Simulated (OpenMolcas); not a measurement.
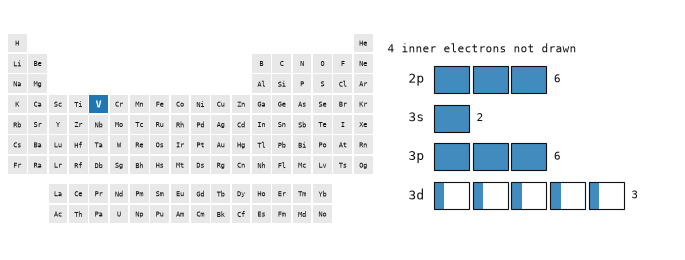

Fig. 1: Left, the place of vanadium in the periodic table; right, the outer shells of the leading configuration of the lowest level: a box for each of the 2l + 1 orbitals, shaded by the share of the shell that is filled, with the electron count at the right.

## Multiconfigurational calculation for V²⁺ (part 1 of 2)

V²⁺, among 5 point charges of −2.6 e at 1.87 Å, trigonal bipyramid (D3h), axial distortion 0.87, whose field is part of the energies. Computed at this level: state-averaged CASSCF, active space 3 electrons in the shell 3d, basis ANO-RCC-VDZP, DKH2 scalar Hamiltonian, spin-orbit coupling by RASSI with atomic mean-field integrals (OpenMolcas).

**Input**
```
&GATEWAY
Coord
1

V 0.0 0.0 0.0
Basis=ANO-RCC-VDZP
Group=NoSym
NoMove
AngMom=0.0 0.0 0.0
AMFI
XField
5 Angstrom 0
1.870000 0.000000 0.000000 -2.600000
-0.935000 1.619468 0.000000 -2.600000
-0.935000 -1.619468 0.000000 -2.600000
0.000000 0.000000 1.626900 -2.600000
0.000000 0.000000 -1.626900 -2.600000
&SEWARD
&RASSCF
FileOrb=start.orb
Symmetry=1
Spin=4
nActEl=3 0 0
Inactive=9
Ras2=5
CIRoot=10 10 1
SDav=10
CIMx=300
Iter=120 100
PrWF=0.3
OrbListing=Nothing
MaxOrb=0
SupSym
1
10 10 11 12 13 14 23 24 25 26 27
>>> COPY $Project.JobIph JOB001
&RASSCF
FileOrb=start.orb
Symmetry=1
Spin=2
nActEl=3 0 0
Inactive=9
Ras2=5
CIRoot=40 40 1
SDav=40
CIMx=300
Iter=120 100
PrWF=0.3
OrbListing=Nothing
MaxOrb=0
SupSym
1
10 10 11 12 13 14 23 24 25 26 27
>>> COPY $Project.JobIph JOB002
&RASSI
NrOfJobIphs=2 10 40
1 2 3 4 5 6 7 8 9 10
1 2 3 4 5 6 7 8 9 10 11 12 13 14 15 16 17 18 19 20 21 22 23 24 25 26 27
28 29 30 31 32 33 34 35 36 37 38 39 40
IphNames
JOB001
JOB002
EJob
SpinOrbit
DIPRint=1.0
SOCoupling=1000.0
Subsets=2
Property=9
'ANGMOM' 1 'ANGMOM' 2 'ANGMOM' 3 'MLTPL  1' 1 'MLTPL  1' 2 'MLTPL  1' 3
'AMFI' 1 'AMFI' 2 'AMFI' 3
SOProperty=3
'ANGMOM' 1 'ANGMOM' 2 'ANGMOM' 3
```

The file start.orb holds starting orbitals from an earlier step. A driver script formed the levels outside the program, from RASSI's spin-orbit matrix and the active-space energies, averaged over the components of each term or state.

Hardware: 1 thread of Arm Neoverse V2, 24 GiB of memory available, shared host.

Run as:
```bash
OMP_NUM_THREADS=1 MOLCAS_MEM=1689 MOLCAS_PROJECT=a pymolcas a.inp > a.log  # once for each step of the input, in one work folder
```

**Log (extracts)**
```
--- SEWARD ---
Basis set label: V.ANO-RCC...5S4P2D1F.

      Electronic valence basis set:
      ------------------
      Associated Effective Charge  23.000000 au
      Associated Actual Charge     23.000000 au
      Nuclear Model: Point charge

      Shell  nPrim  nBasis  Cartesian Spherical Contaminant
         s      21       5        X
         p      15       4        X
         d      10       2                 X
         f       6       1                 X
                  Relativistic Douglas-Kroll-Hess integrals:
                    - DKH order of Hamiltonian: 2
                    - DKH order of Properties : 0
                  Atomic mean-field integrals
--- RASSCF ---
Wave function specifications:
      -----------------------------

      Number of closed shell electrons          18
      Number of electrons in active shells       3
      Max number of holes in RAS1 space          0
      Max nr of electrons in RAS3 space          0
      Number of inactive orbitals                9
      Number of active orbitals                  5
      Number of secondary orbitals              20
      Spin quantum number                      1.5
      State symmetry                             1
Orbital specifications:
      -----------------------

      Symmetry species                           1
                                                 a
      Frozen orbitals                            0
      Inactive orbitals                          9
      Active orbitals                            5
      RAS1 orbitals                              0
      RAS2 orbitals                              5
      RAS3 orbitals                              0
      Secondary orbitals                        20
      Deleted orbitals                           0
      Number of basis functions                 34
      Number of CSFs                            10
      Number of root(s) required                10
      Iter CI   SX   CI       RASSCF       Energy    max ROT     max BLB   max BLB  Level Ln srch  Step   QN
          iter iter root      energy       change     param      element    value   shift minimum  type update
 Nr of preliminary CI iterations:   1
        1   1    7    0  -955.22474738    0.00E+00   1.97E-01*   9  22 1 -1.87E-01*  0.22   0.00    SX    NO
        2   1    7    0  -955.26251678   -3.78E-02*  7.41E-02    8  21 1  4.78E-02*  0.24   0.00    SX    NO
        3   1    7    0  -955.26809529   -5.58E-03* -2.99E-02    9  22 1 -3.90E-02*  0.18   0.00    SX    NO
        4   1    7    0  -955.26900225   -9.07E-04*  1.86E-02    8  21 1  1.51E-02*  0.20   0.00    SX    NO
        5   1    7    0  -955.26923004   -2.28E-04*  5.11E-03    9  22 1 -1.16E-02*  0.18   0.66    QN   YES
        6   1    5    0  -955.26932939   -9.93E-05*  1.44E-03    9  22 1 -1.22E-03*  0.19   1.08    QN   YES
        7   1    5    0  -955.26933281   -3.42E-06*  8.36E-04   13  26 1 -1.94E-04*  0.18   1.38    QN   YES
        8   1    4    0  -955.26933321   -3.99E-07*  3.75E-05    9  22 1  4.64E-05   0.18   1.04    QN   YES
        9   1    3    0  -955.26933321   -2.08E-09   5.33E-06    9  22 1  8.47E-06   0.18   1.14    QN   YES
      Convergence after  9 iterations
       10   1    3    0  -955.26933321   -6.08E-11   5.33E-06    9  19 1 -9.15E-07   0.18   1.14    QN   YES
      Natural orbitals and occupation numbers for root  1
      sym 1:   1.000000   1.000000   0.000000   1.000000   0.000000
      Natural orbitals and occupation numbers for root  2
      sym 1:   0.000000   1.000000  -0.000000   1.000000   1.000000
      Natural orbitals and occupation numbers for root  3
      sym 1:   0.974803   0.025197   0.025197   0.974803   1.000000
::    RASSCF root number  1 Total energy:   -955.34588803
::    RASSCF root number  2 Total energy:   -955.34588800
::    RASSCF root number  3 Total energy:   -955.33751614
::    RASSCF root number  4 Total energy:   -955.33751614
::    RASSCF root number  5 Total energy:   -955.24573204
::    RASSCF root number  6 Total energy:   -955.24060396
::    RASSCF root number  7 Total energy:   -955.24060396
::    RASSCF root number  8 Total energy:   -955.21280150
::    RASSCF root number  9 Total energy:   -955.21280150
::    RASSCF root number 10 Total energy:   -955.17398081
--- RASSCF ---
Wave function specifications:
      -----------------------------

      Number of closed shell electrons          18
      Number of electrons in active shells       3
      Max number of holes in RAS1 space          0
      Max nr of electrons in RAS3 space          0
      Number of inactive orbitals                9
      Number of active orbitals                  5
      Number of secondary orbitals              20
      Spin quantum number                      0.5
      State symmetry                             1
Orbital specifications:
      -----------------------

      Symmetry species                           1
                                                 a
      Frozen orbitals                            0
      Inactive orbitals                          9
      Active orbitals                            5
      RAS1 orbitals                              0
      RAS2 orbitals                              5
      RAS3 orbitals                              0
      Secondary orbitals                        20
      Deleted orbitals                           0
      Number of basis functions                 34
      Number of CSFs                            40
      Number of root(s) required                40
      Iter CI   SX   CI       RASSCF       Energy    max ROT     max BLB   max BLB  Level Ln srch  Step   QN
          iter iter root      energy       change     param      element    value   shift minimum  type update
 Nr of preliminary CI iterations:   1
        1   1    4    0  -955.18273663    0.00E+00   2.99E-02   12  25 1 -1.26E-02*  0.13   0.00    SX    NO
        2   1    7    0  -955.18361488   -8.78E-04*  1.43E-02    7  21 1 -2.30E-02*  0.11   0.00    SX    NO
        3   1    7    0  -955.18377329   -1.58E-04* -1.17E-02    9  22 1  1.26E-02*  0.12   0.00    SX    NO
        4   1    7    0  -955.18385290   -7.96E-05* -8.87E-03    7  21 1 -1.10E-02*  0.11   0.00    SX    NO
        5   1    7    0  -955.18389878   -4.59E-05* -3.82E-03    8  20 1  8.30E-03*  0.12   0.56    LS   YES
        6   1    5    0  -955.18397025   -7.15E-05* -1.37E-04   12  25 1 -8.11E-05   0.11   1.02    QN   YES
        7   1    4    0  -955.18397032   -6.26E-08* -2.80E-05    8  20 1 -4.22E-05   0.11   1.16    QN   YES
        8   1    3    0  -955.18397032   -2.61E-09  -1.43E-06    7  21 1 -5.95E-06   0.11   1.07    QN   YES
      Convergence after  8 iterations
        9   1    3    0  -955.18397032   -3.05E-11  -1.43E-06    9  31 1 -3.29E-07   0.11   1.07    QN   YES
      Natural orbitals and occupation numbers for root  1
      sym 1:   1.000003   0.999997   0.000000   0.500000   0.500000
      Natural orbitals and occupation numbers for root  2
      sym 1:   1.000003   0.999997   0.000000   0.500000   0.500000
      Natural orbitals and occupation numbers for root  3
      sym 1:   0.503497   0.993007   0.006993   0.993007   0.503496
::    RASSCF root number  1 Total energy:   -955.28889301
::    RASSCF root number  2 Total energy:   -955.28889301
::    RASSCF root number  3 Total energy:   -955.28641254
::    RASSCF root number  4 Total energy:   -955.28641254
::    RASSCF root number  5 Total energy:   -955.28493040
::    RASSCF root number  6 Total energy:   -955.28493036
::    RASSCF root number  7 Total energy:   -955.27838361
::    RASSCF root number  8 Total energy:   -955.27838361
::    RASSCF root number  9 Total energy:   -955.27621502
::    RASSCF root number 10 Total energy:   -955.27621502
::    RASSCF root number 11 Total energy:   -955.27587603
::    RASSCF root number 12 Total energy:   -955.27587603
::    RASSCF root number 13 Total energy:   -955.27465856
::    RASSCF root number 14 Total energy:   -955.26776499
::    RASSCF root number 15 Total energy:   -955.26402644
::    RASSCF root number 16 Total energy:   -955.26402643
::    RASSCF root number 17 Total energy:   -955.20655020
::    RASSCF root number 18 Total energy:   -955.20655020
::    RASSCF root number 19 Total energy:   -955.19628555
::    RASSCF root number 20 Total energy:   -955.19628553
::    RASSCF root number 21 Total energy:   -955.18044831
::    RASSCF root number 22 Total energy:   -955.18044831
::    RASSCF root number 23 Total energy:   -955.17424170
::    RASSCF root number 24 Total energy:   -955.17119392
::    RASSCF root number 25 Total energy:   -955.17119392
::    RASSCF root number 26 Total energy:   -955.16874911
::    RASSCF root number 27 Total energy:   -955.16874911
::    RASSCF root number 28 Total energy:   -955.15802295
::    RASSCF root number 29 Total energy:   -955.13808502
::    RASSCF root number 30 Total energy:   -955.13808501
```

(Continued in part 2.) Outcome of the run: converged.

Time and hardware: the OpenMolcas run behind this took 9.2 s of wall time on one thread of Arm Neoverse V2. The machine was shared with other jobs, which can slow a run.
